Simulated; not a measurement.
**Magnetic state of Ca2CuO3 from several starts**

A self-consistent run ends on one state, which hangs on the start. Several orders of Ca2CuO3 are therefore started and their energies compared.

Calculated with an electronic-structure code; PBEsol with U = 6 eV on Cu d; plane-wave spin-polarised DFT, collinear, default PAW files, self-consistent single point.

**1. The starting structure**

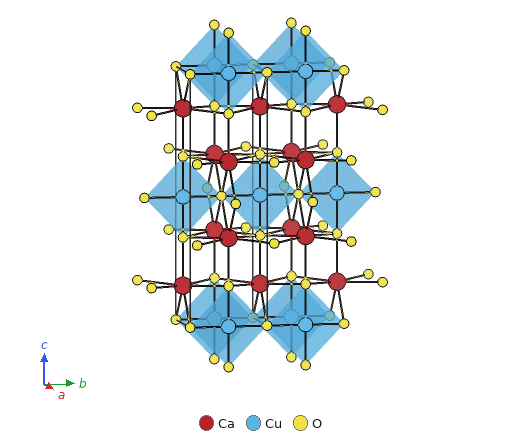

Start, viewed slightly off an axis; calcium red, copper blue, oxygen yellow. 1×2×1 cells are drawn. This picture shows the conventional cell, with its axes. Some periodic images of atoms are drawn too.

**2. Order 1, typed as ferro +**

The density is converged from the given moments; the state reached depends on that start.

All moments start parallel, the simplest order.

input.yaml

```yaml
crystal:
  lattice:
    - [-1.6295, 1.8895, 6.1195]
    - [1.6295, -1.8895, 6.1195]
    - [1.6295, 1.8895, -6.1195]
  atoms:
    - { symbol: Ca, position: [0.85, 0.35, 0.5] }
    - { symbol: Ca, position: [0.15, 0.65, 0.5] }
    - { symbol: Cu, position: [0.5, 0.0, 0.5], spin: 1.0 }
    - { symbol: O, position: [0.66, 0.16, 0.5] }
    - { symbol: O, position: [0.34, 0.84, 0.5] }
    - { symbol: O, position: [0.0, 0.0, 0.0] }
magnetization:
  spin_polarized: true
kpoints:
  mp_grid: { grid: [10, 10, 10] }
hamiltonian:
  xc: pbesol
  hubbard: { sites: [{ species: Cu, l: d, u_eff: 6.0 }] }
scf:
  occupations: { method: fermi_dirac, width: 0.02 }
checkpoint:
  write: ground.run
  compress: false
  write_wavefunctions: false
  write_every: 100000
```

Run with:

```
$ dft run input.yaml --threads 8 --pin off --max-ram 15360MiB --backend cpu --events-out ev --progress --plain --runs-dir out
```

Numbers of over 12 decimals in the logs are rounded to 6 here.

Output:

```text
basis.fft_grid_basis auto: the FFT boxes are laid along the combinations [[1, 0, 1], [0, 1, 1], [0, 0, 1]] of the cell's own vectors, 3.779, 3.259 and 6.609 Å long. The dense box has 27×24×45 points. Along the cell's own vectors, as sized, it would have 45×45×45, 3.12 times as many. Of the 8 symmetry operations that the crystal satisfies within crystal.symmetry.tolerance (time reversal apart; of a slab, those that ke [...]
Ca: projections on atomic orbitals take those of the free atom [Ne] 3s2 3p6 4s2, of charge +0.00 (hamiltonian.pseudopotentials.projection_atoms); the dataset's partial waves leave at most 2.9e-7 of an orbital's norm unspanned inside its sphere
Cu: projections on atomic orbitals take those of the free atom [Ne] 3s2 3p6 3d10 4s1, of charge +0.00 (hamiltonian.pseudopotentials.projection_atoms); the dataset's partial waves leave at most 2.0e-6 of an orbital's norm unspanned inside its sphere
O: projections on atomic orbitals take those of the free atom [He] 2s2 2p4, of charge +0.00 (hamiltonian.pseudopotentials.projection_atoms); the dataset's partial waves leave at most 1.9e-8 of an orbital's norm unspanned inside its sphere
Engine: dft, aarch64-unknown-linux-gnu
Pseudopotentials: kind: paw
Pseudopotential: Ca, paw, valence charge 10, recommended cutoff 420 eV (normal), Ca.paw
Pseudopotential: Cu, paw, valence charge 19, recommended cutoff 420 eV (normal), Cu.paw
Pseudopotential: O, paw, valence charge 6, recommended cutoff 420 eV (normal), O.paw
Functional definition: PBEsol
  exchange = pbesol_x
  correlation = pbesol_c
Crystal: 6 atoms, lattice volume = 75.366 Å³
Basis set: ecut = 420 eV, 1483 PW (Γ), FFT grids on a1+a3, a2+a3, a3
Bands: 35, of which v1, the nominal top of the filled ones, is band 29 counted from 1 (28 counted from 0)
Symmetry: 8 space group operations
Space group: Immm (ITA 71), of the structure as read, at distance tolerance 4.2e-5 Å
Magnetic group: BNS 71.533 (UNI 631), of the structure as read, at distance tolerance 4.2e-5 Å
k-points: 171 of 1000
Non-local potential: Ca, projectors of the file, l = 0: 3, l = 1: 2, l = 2: 2
Non-local potential: Cu, projectors of the file, l = 0: 3, l = 1: 2, l = 2: 3, l = 3: 1
Non-local potential: O, projectors of the file, l = 0: 2, l = 1: 2, l = 2: 1
PAW form: soft (Blöchl's): semilocal exchange-correlation on the pseudo side does not see the compensation charge
PAW frozen core: Ca, regenerated for the run's functional, and the local potential with it (the file was generated under x = pbe(κ = 0.804, μ = 0.219515), c = pbe(β = 0.066725))
PAW frozen core: Cu, regenerated for the run's functional, and the local potential with it (the file was generated under x = pbe(κ = 0.804, μ = 0.219515), c = pbe(β = 0.066725))
PAW frozen core: O, regenerated for the run's functional, and the local potential with it (the file was generated under x = pbe(κ = 0.804, μ = 0.219515), c = pbe(β = 0.066725))
PAW one-centre angular grid: Ca, 110 points (default); XC on 64 Gauss nodes
PAW one-centre angular grid: Cu, 590 points (default); XC on 64 Gauss nodes
PAW one-centre angular grid: O, 110 points (default); XC on 64 Gauss nodes
Initial density: superposition of atomic densities (chi_scale 0.1, normalization cell, long waves kept (reshape's long-wave potential 0.05 eV rms))
Starting moments: Σ|m| = 1 μB on 1 of 6 sites
Initial wavefunctions: pseudopotential atomic-orbital guess
Functional: x = pbesol(κ = 0.804, μ = 0.123457), c = pbesol(β = 0.046)
SCF iter   1: F=—  HF=-11865.610662 eV  |F-HF|=—  |Δ(HF+E_count)|=         —  Δρ=7.99e-2 (↑7.99e-2 ↓5.49e-2)  dr2=1.13e1  dr2_m=1.00e0  M=0.320 μB ∫|m|=0.399 μB  β_m=0.30  ethr=3.10e-3  ⟨swp⟩=8.6  Hψ=59028  notcnv=0  defer=4
preconditioner: auto → Kerker (q_TF=auto, 2.604 Å⁻¹)  [metal: Δε(μ)=0.013 eV  Ē_g=13.660 eV  σ=0.020 eV  W_gap=0.16  n_scr=24 (ndim 8)  ℏωp=28.7 eV  f_vac=0.000  D(μ)=1.38/eV (n_scr^D=6)]
spin=Collinear: Kerker preconditioning applied to the charge; magnetization (m = ρ↑ − ρ↓) channel mixes plain (no charge-response kernel on spin).
SCF iter   2: F=—  HF=-11864.152494 eV  |F-HF|=—  |Δ(HF+E_count)|=    1.46e0  Δρ=4.34e-2 (↑4.34e-2 ↓3.38e-2)  dr2=3.54e0  dr2_m=5.56e-1  M=0.331 μB ∫|m|=0.385 μB  β_m=0.30  ethr=3.10e-3  ⟨swp⟩=2.9  Hψ=21785  notcnv=0  defer=594
SCF iter   3: F=—  HF=-11863.626752 eV  |F-HF|=—  |Δ(HF+E_count)|=   5.26e-1  Δρ=2.79e-2 (↑2.79e-2 ↓1.90e-2)  dr2=1.39e0  dr2_m=2.54e-1  M=0.368 μB ∫|m|=0.414 μB  β_m=0.30  ethr=3.10e-3  ⟨swp⟩=3.7  Hψ=20495  notcnv=0  defer=590
SCF iter   4: F=—  HF=-11863.325736 eV  |F-HF|=—  |Δ(HF+E_count)|=   3.01e-1  Δρ=2.03e-2 (↑1.44e-2 ↓2.03e-2)  dr2=2.98e-1  dr2_m=1.67e-1  M=0.347 μB ∫|m|=0.386 μB  β_m=0.30  ethr=2.44e-3  ⟨swp⟩=4.1  Hψ=24150  notcnv=0  defer=575
SCF iter   5: F=—  HF=-11863.265193 eV  |F-HF|=—  |Δ(HF+E_count)|=   6.05e-2  Δρ=1.73e-2 (↑1.01e-2 ↓1.73e-2)  dr2=1.05e-1  dr2_m=1.05e-1  M=0.328 μB ∫|m|=0.364 μB  β_m=0.30  ethr=5.23e-4  ⟨swp⟩=3.2  Hψ=19953  notcnv=0  defer=574
SCF iter   6: F=—  HF=-11863.289249 eV  |F-HF|=—  |Δ(HF+E_count)|=   2.41e-2  Δρ=1.02e-2 (↑8.78e-3 ↓1.02e-2)  dr2=2.36e-2  dr2_m=5.96e-2  M=0.320 μB ∫|m|=0.354 μB  β_m=0.30  ethr=1.85e-4  ⟨swp⟩=2.9  Hψ=23524  notcnv=0  defer=572
SCF iter   7: F=—  HF=-11863.287774 eV  |F-HF|=—  |Δ(HF+E_count)|=   1.48e-3  Δρ=8.22e-3 (↑6.50e-3 ↓8.22e-3)  dr2=1.18e-2  dr2_m=3.58e-2  M=0.310 μB ∫|m|=0.342 μB  β_m=0.30  ethr=4.14e-5  ⟨swp⟩=3.3  Hψ=16883  notcnv=0  defer=573
SCF iter   8: F=—  HF=-11863.289727 eV  |F-HF|=—  |Δ(HF+E_count)|=   1.95e-3  Δρ=6.73e-3 (↑6.73e-3 ↓3.31e-3)  dr2=8.19e-3  dr2_m=1.65e-2  M=0.315 μB ∫|m|=0.347 μB  β_m=0.30  ethr=2.07e-5  ⟨swp⟩=2.9  Hψ=21230  notcnv=0  defer=572
SCF iter   9: F=—  HF=-11863.292346 eV  |F-HF|=—  |Δ(HF+E_count)|=   2.62e-3  Δρ=5.38e-3 (↑5.38e-3 ↓2.01e-3)  dr2=7.13e-3  dr2_m=9.07e-3  M=0.313 μB ∫|m|=0.344 μB  β_m=0.30  ethr=1.44e-5  ⟨swp⟩=2.2  Hψ=14630  notcnv=0  defer=571
SCF iter  10: F=—  HF=-11863.292542 eV  |F-HF|=—  |Δ(HF+E_count)|=   1.96e-4  Δρ=3.65e-3 (↑3.65e-3 ↓2.16e-3)  dr2=1.80e-3  dr2_m=5.74e-3  M=0.307 μB ∫|m|=0.337 μB  β_m=0.30  ethr=1.25e-5  ⟨swp⟩=1.6  Hψ=12125  notcnv=0  defer=570
[...]
spin-set hold released at iteration 10 (site moments contracting): the magnetisation degrees of freedom join the quasi-Newton model from the next iteration; the mixer history was flushed
[...]
SCF iter  71: F=—  HF=-11863.288593 eV  |F-HF|=—  |Δ(HF+E_count)|=   3.83e-4  Δρ=2.14e-3 (↑1.97e-3 ↓2.14e-3)  dr2=6.77e-5  dr2_m=2.91e-3  M=0.399 μB ∫|m|=0.444 μB  ethr=1.74e-9  ⟨swp⟩=1.0  Hψ=34832  notcnv=0
Mixer restart at iter 71: flushing history
iteration 71: the SCF's residuals had fallen too slowly under its mixing. It goes on by minimising its free energy, and can end on another state than longer mixing would; under `scf.algorithm: density_mixing` no SCF does so, but by `scf.convergence.dm_fallback`
SCF iter  72: F=—  HF=-11863.318985 eV  |F-HF|=—  |Δ(HF+E_count)|=   3.04e-2  Δρ=2.19e-3 (↑2.19e-3 ↓1.47e-3)  dr2=4.74e-3  dr2_m=7.72e-4  M=0.000 μB ∫|m|=0.020 μB  ethr=1.74e-9  ⟨swp⟩=5.7  Hψ=105647  notcnv=0
SCF iter  73: F=—  HF=-11863.318301 eV  |F-HF|=—  |Δ(HF+E_count)|=   6.84e-4  Δρ=6.74e-4 (↑6.74e-4 ↓3.27e-4)  dr2=5.88e-4  dr2_m=4.73e-5  M=0.000 μB ∫|m|=0.006 μB  ethr=1.74e-9  ⟨swp⟩=4.4  Hψ=57059  notcnv=0
SCF iter  74: F=—  HF=-11863.318185 eV  |F-HF|=—  |Δ(HF+E_count)|=   1.16e-4  Δρ=2.07e-4 (↑1.52e-4 ↓2.07e-4)  dr2=7.65e-5  dr2_m=3.08e-6  M=0.000 μB ∫|m|=0.002 μB  ethr=1.74e-9  ⟨swp⟩=4.2  Hψ=49830  notcnv=0
SCF iter  75: F=—  HF=-11863.318170 eV  |F-HF|=—  |Δ(HF+E_count)|=   1.52e-5  Δρ=2.65e-5 (↑2.00e-5 ↓2.65e-5)  dr2=9.96e-7  dr2_m=2.19e-7  M=0.000 μB ∫|m|=0.000 μB  ethr=1.74e-9  ⟨swp⟩=3.1  Hψ=42591  notcnv=0
SCF iter  76: F=—  HF=-11863.318169 eV  |F-HF|=—  |Δ(HF+E_count)|=   1.21e-7  Δρ=4.38e-6 (↑4.38e-6 ↓2.57e-6)  dr2=2.68e-8  dr2_m=1.80e-9  M=0.000 μB ∫|m|=0.000 μB  ethr=1.75e-10  ⟨swp⟩=2.1  Hψ=31534  notcnv=0
SCF iter  77: F=—  HF=-11863.318169 eV  |F-HF|=—  |Δ(HF+E_count)|=   5.96e-9  Δρ=5.36e-7 (↑4.34e-7 ↓5.36e-7)  dr2=1.70e-10  dr2_m=1.15e-10  M=0.000 μB ∫|m|=0.000 μB  ethr=4.71e-11  ⟨swp⟩=1.2  Hψ=30360  notcnv=0
SCF iter  78: F=-11863.318169 eV  HF=-11863.318169 eV  |F-HF|=5.46e-12  |Δ(HF+E_count)|=  2.91e-11  Δρ=1.22e-7 (↑1.22e-7 ↓9.34e-8)  dr2=1.54e-11  dr2_m=3.59e-12  M=0.000 μB ∫|m|=0.000 μB  ethr=1.00e-12  ⟨swp⟩=1.0  Hψ=30540  notcnv=0
SCF iter  79: F=-11863.318169 eV  HF=-11863.318169 eV  |F-HF|=7.28e-12  |Δ(HF+E_count)|=  3.64e-12  Δρ=1.21e-7 (↑1.21e-7 ↓9.33e-8)  dr2=1.52e-11  dr2_m=3.58e-12  M=0.000 μB ∫|m|=0.000 μB  ethr=1.00e-12  ⟨swp⟩=1.0  Hψ=30424  notcnv=0
SCF 1 converged in 79 iterations: F = -11863.318169 eV  dr2 = 1.52e-11
  greatest PAW one-centre occupation: 1.000 electrons in one spin orbital (limit 2), on the Cu atom at site 2 (counted from 0), in its partial waves of l = 0
WARN: the starting moments were not kept: the SCF closed with an absolute magnetisation of 2.0e-6 μB, where they sum to 1 μB in size (1 site). That is at most 0.1 of that sum. Measured as dr2_m measures the in/out step, that magnetisation stands 8.7e-13 eV from none, at or under the dr2_threshold of 1.0e-7 eV: it is no larger than a step whose dr2_m would equal this threshold. The system may hold no moment; this SCF  [...]
SCF converged after 79 iterations
Magnetization: 0.0000 μB (28.5000 up, 28.5000 down)
Absolute magnetization: 0.0000 μB (∫|ρ↑−ρ↓|, with the PAW one-centre terms)
Spin contamination: 0.0000 ħ² per cell (⟨S²⟩ above its minimum at these occupations)
Per-site moments (μB) at R_I (Å): [(-6.152085171724992e-8, 0.959232), (-6.152085173964162e-8, 0.959232), (-7.608006559638928e-9, 0.779419), (3.836442584408164e-7, 0.807774), (3.836442585156558e-7, 0.807774), (2.263396632383396e-7, 0.779419)]
Free energy (F): -11863.318169 eV
Harris-Foulkes:  -11863.318169 eV  (|F-HF|=7.28e-12)
Internal energy: -11863.318140 eV  (E = F + TS)
E sigma→0 (E₀):  -11863.318155 eV
Entropy (-TS):   -0.000029 eV (-0.005 meV/atom)
Fermi energy:    9.792921 eV
--- Per-component energies (eV) ---
  E_band       = -678.021101
  E_kinetic    = 1381.014808
  E_local      = -7808.066539  (includes V_loc(G=0)·N_el)
  E_nonlocal   = 670.022191
  E_hartree    = 3266.571287
  E_xc         = -581.255095
  E_vxc        = -739.290136  (∫ρ·V_xc dr)
  E_hubbard    = 1.159091  (on-site DFT+U / exact-exchange correction)
  E_vhub       = -26.301387  (the Hubbard potential's part of the band-sum identity)
  E_paw        = -3758.134590  (= ΣΔE_a)
  E_vpaw       = -688.550212  (= ΣTr[D̂ρ^β])
  E_aug_tail   = 0.007488  (compensation charges beyond the density's cutoff)
  E_ewald      = -5035.186435
  E_core_change = 0.549655  (= ΣΔE_core)
  E_smearing   = -0.000029  (= −TS)
  E_closure    = -0.000000  (closes the sum)
  Σ components = -11863.318169   (vs F -11863.318169, Δ=0.00e0)
--- Band table (eV; the first three rows and the last of 342) ---
  k-point 0 ↑: bands = [... 25 lower, 8.1035, 8.2182, 8.3335, 8.3420, 11.9773, 13.1964, 13.5857, 15.1585, ... 2 higher]
  k-point 1 ↑: bands = [... 25 lower, 7.9978, 8.1496, 8.1499, 8.6437, 12.3746, 13.5537, 14.0020, 15.1861, ... 2 higher]
  k-point 2 ↑: bands = [... 25 lower, 7.7765, 7.9324, 8.0579, 9.3909, 13.1571, 14.3208, 14.8362, 15.2174, ... 2 higher]
  k-point 170 ↓: bands = [... 25 lower, 7.9931, 8.2952, 8.3065, 8.6281, 12.4031, 13.9241, 14.2282, 14.4427, ... 2 higher]
Occupation matrices written to <dir>
```

Wall time 86 s (8 threads of Arm Neoverse V2, shared host); peak memory 2.3 GiB.

The site moment vanishes on all atoms.

The run ends non-magnetic by the rule used here (no moment over 0.15 μB; the largest is 0.000).

**3. Start 2: antiferro q=(0,1/2,0) +−**

Wavevectors q are in fractions of the reciprocal vectors of the first cell as typed.

Opposed moments come next; the k mesh has the same density, so that energies compare.

The cell is doubled to 12 atoms to hold this order.

input.yaml, the sections that differ from step 2:

```yaml
crystal:
  lattice:
    - [-1.6295, 1.8895, 6.1195]
    - [3.259, -3.779, 12.239]
    - [1.6295, 1.8895, -6.1195]
  atoms:
    - { symbol: Ca, position: [0.85, 0.175, 0.5] }
    - { symbol: Ca, position: [0.85, 0.675, 0.5] }
    - { symbol: Ca, position: [0.15, 0.325, 0.5] }
    - { symbol: Ca, position: [0.15, 0.825, 0.5] }
    - { symbol: Cu, position: [0.5, 0.0, 0.5], spin: 1.0 }
    - { symbol: Cu, position: [0.5, 0.5, 0.5], spin: -1.0 }
    - { symbol: O, position: [0.66, 0.08, 0.5] }
    - { symbol: O, position: [0.66, 0.58, 0.5] }
    - { symbol: O, position: [0.34, 0.42, 0.5] }
    - { symbol: O, position: [0.34, 0.92, 0.5] }
    - { symbol: O, position: [0.0, 0.0, 0.0] }
    - { symbol: O, position: [0.0, 0.5, 0.0] }
kpoints:
  mp_grid: { grid: [10, 5, 10] }
output:
  write_density: true
  write_potential: true
  elf: true
  volumetric_format: npy
# magnetization, hamiltonian, scf, checkpoint: as in step 2
```

Output:

```text
[...]
Crystal: 12 atoms, lattice volume = 150.733 Å³
Basis set: ecut = 420 eV, 2947 PW (Γ)
Bands: 70, of which v1, the nominal top of the filled ones, is band 57 counted from 1 (56 counted from 0)
Symmetry: 4 space group operations
[...]
k-points: 141 of 500
[...]
Starting moments: Σ|m| = 2 μB on 2 of 12 sites
Starting magnetic order: antiferromagnet; a translation exchanges its spin sublattices: spin-degenerate at every k-point
[...]
SCF iter   1: F=—  HF=-23731.227476 eV  |F-HF|=—  |Δ(HF+E_count)|=         —  Δρ=6.81e-2 (↑6.81e-2 ↓6.81e-2)  dr2=2.28e1  dr2_m=1.90e0  M=0.000 μB ∫|m|=0.837 μB  β_m=0.30  ethr=3.10e-3  ⟨swp⟩=8.7  Hψ=45549  notcnv=0  defer=188
[...]
SCF iter  21: F=-23726.585358 eV  HF=-23726.585358 eV  |F-HF|=4.40e-8  |Δ(HF+E_count)|=   3.24e-8  Δρ=2.43e-6 (↑2.43e-6 ↓2.43e-6)  dr2=5.52e-8  dr2_m=2.36e-11  M=0.000 μB ∫|m|=0.851 μB  ethr=8.77e-11  ⟨swp⟩=12.1  Hψ=36358  notcnv=0
SCF 1 converged in 21 iterations: F = -23726.585358 eV  dr2 = 5.52e-8
[...]
SCF converged after 21 iterations
Magnetization: 0.0000 μB (57.0000 up, 57.0000 down)
Absolute magnetization: 0.8420 μB (∫|ρ↑−ρ↓|, with the PAW one-centre terms)
[...]
Per-site moments (μB) at R_I (Å): [(0.0019899, 0.959232), (-0.0019899, 0.959232), (-0.0019899, 0.959232), (0.0019899, 0.959232), (0.233882, 0.779419), (-0.233882, 0.779419), (0.040875, 0.807774), (-0.040875, 0.807774), (-0.040875, 0.807774), (0.040875, 0.807774), (0.062432, 0.779419), (-0.062432, 0.779419)]
Free energy (F): -23726.585358 eV
[...]
Internal energy: -23726.584566 eV  (E = F + TS)
E sigma→0 (E₀):  -23726.584962 eV
Entropy (-TS):   -0.000792 eV (-0.066 meV/atom)
Fermi energy:    9.849472 eV
[...]
--- Band table (eV; the first three rows and the last of 282) ---
  k-point 0 ↑: bands = [... 53 lower, 8.0214, 8.2418, 8.3527, 8.3553, 8.9052, 11.9561, 13.2108, 13.6014, ... 9 higher]
  k-point 1 ↑: bands = [... 53 lower, 8.0296, 8.1504, 8.1613, 8.3827, 9.2621, 12.3541, 13.5266, 13.5687, ... 9 higher]
  k-point 2 ↑: bands = [... 53 lower, 7.9492, 8.0277, 8.0932, 9.0521, 9.9251, 13.1367, 13.3193, 14.3367, ... 9 higher]
  k-point 140 ↓: bands = [... 53 lower, 7.7503, 7.9717, 7.9942, 8.1273, 8.9853, 13.1704, 13.5757, 14.2237, ... 9 higher]
Occupation matrices written to <dir>
```

It took 23 s on 8 threads; peak memory 2.5 GiB; 3 min of CPU time.

Site moment by atom:

```tsv
atom	site moment (μB)
Ca1	0.002
Ca2	-0.002
Ca3	-0.002
Ca4	0.002
Cu5	0.234
Cu6	-0.234
O7	0.041
O8	-0.041
O9	-0.041
O10	0.041
O11	0.062
O12	-0.062
```

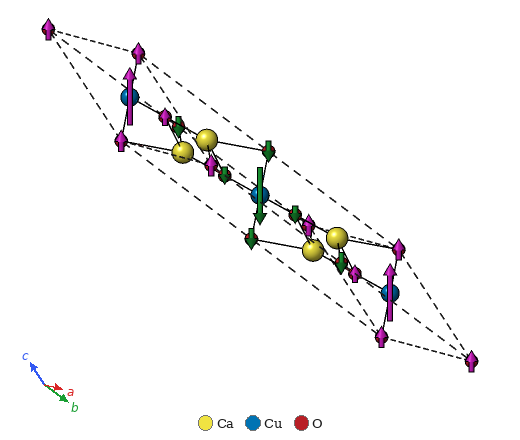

Site moment as arrows, the longest 0.234 μB. Up and down stand for the sign. Arrows give size and sign along the axis of quantisation, drawn up and down the page. Each arrow also spans its atom, so small moments look longer than they are. The two directions have two colours. Bonds to atoms that aren't drawn are left out. Some periodic images of atoms are drawn too.

The run ends antiferromagnetic, with moments up to 0.234 μB, 4.25 meV an atom above the first run in free energy.

**4. Run 3 (antiferro q=(0,0,1/2) +−)**

The density is converged from the given moments; the state reached depends on that start.

This order needs a doubled cell of 12 atoms.

This run holds the same structure in another cell (b 13.217 → 6.609 Å, c 6.609 → 13.217 Å).

input.yaml, the sections that differ from step 3:

```yaml
crystal:
  lattice:
    - [-1.6295, 1.8895, 6.1195]
    - [1.6295, -1.8895, 6.1195]
    - [3.259, 3.779, -12.239]
  atoms:
    - { symbol: Ca, position: [0.85, 0.35, 0.25] }
    - { symbol: Ca, position: [0.85, 0.35, 0.75] }
    - { symbol: Ca, position: [0.15, 0.65, 0.25] }
    - { symbol: Ca, position: [0.15, 0.65, 0.75] }
    - { symbol: Cu, position: [0.5, 0.0, 0.25], spin: 1.0 }
    - { symbol: Cu, position: [0.5, 0.0, 0.75], spin: -1.0 }
    - { symbol: O, position: [0.66, 0.16, 0.25] }
    - { symbol: O, position: [0.66, 0.16, 0.75] }
    - { symbol: O, position: [0.34, 0.84, 0.25] }
    - { symbol: O, position: [0.34, 0.84, 0.75] }
    - { symbol: O, position: [0.0, 0.0, 0.0] }
    - { symbol: O, position: [0.0, 0.0, 0.5] }
kpoints:
  mp_grid: { grid: [10, 10, 5] }
# magnetization, hamiltonian, scf, checkpoint: as in step 3
# output: removed
```

Output:

```text
[...]
Crystal: 12 atoms, lattice volume = 150.733 Å³
Basis set: ecut = 420 eV, 2953 PW (Γ), FFT grids on a1+a2+a3, a2, −a1+a2
Bands: 70, of which v1, the nominal top of the filled ones, is band 57 counted from 1 (56 counted from 0)
Symmetry: 4 space group operations
[...]
k-points: 141 of 500
[...]
Starting moments: Σ|m| = 2 μB on 2 of 12 sites
[...]
Free energy (F): -23726.846550 eV
[...]
Internal energy: -23726.846550 eV  (E = F + TS)
E sigma→0 (E₀):  -23726.846550 eV
Fermi energy:    9.850168 eV
[...]
Occupation matrices written to <dir>
[key lines of the parts left out:]
SCF converged after 24 iterations
Magnetization: 0.0000 μB (57.0000 up, 57.0000 down)
```

Run time: 27 s. Hardware: 8 threads; peak memory 2.4 GiB; 3.6 min of CPU time.

Site moment by atom:

```tsv
atom	site moment (μB)
Ca1	0.004
Ca2	-0.004
Ca3	0.004
Ca4	-0.004
Cu5	0.451
Cu6	-0.451
O7	0.079
O8	-0.079
O9	0.079
O10	-0.079
O11	0.000
O12	0.000
```

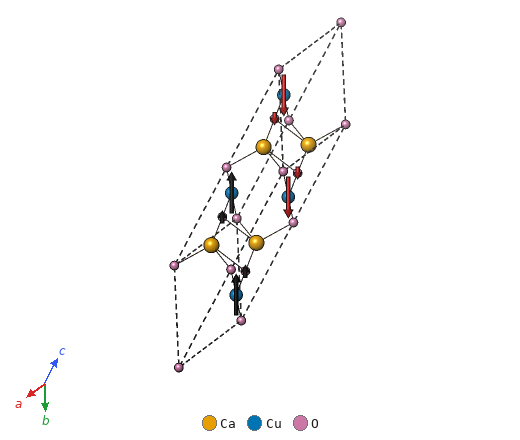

Site moment as arrows, the longest 0.451 μB. Up and down stand for the sign. Arrows give size and sign along the axis of quantisation, drawn up and down the page. Each arrow also spans its atom, so small moments look longer than they are. The two directions have two colours. Bonds to atoms that aren't drawn are left out. Some periodic images of atoms are drawn too.

The run ends antiferromagnetic, with moments up to 0.451 μB, 17.5 meV an atom below the first run in free energy.

(Part 1 of 2 ends here.)

[Logs and program files are shortened in this print: banners, set-up blocks, solver, clock and traceback lines can be left out without a mark of their own.]

[Logs are printed without paths, hosts, clocks, repeated set-up lines and the standing remarks that a program may print on its own settings, such as how far it seeks lower states.]

[Hosts, paths, dates, database ids (printed as entryN), source tags and the programs' standing remarks are cut or masked in the printed files.]

[Where a cell is said to come from a database of computed structures, the database is the Materials Project.]
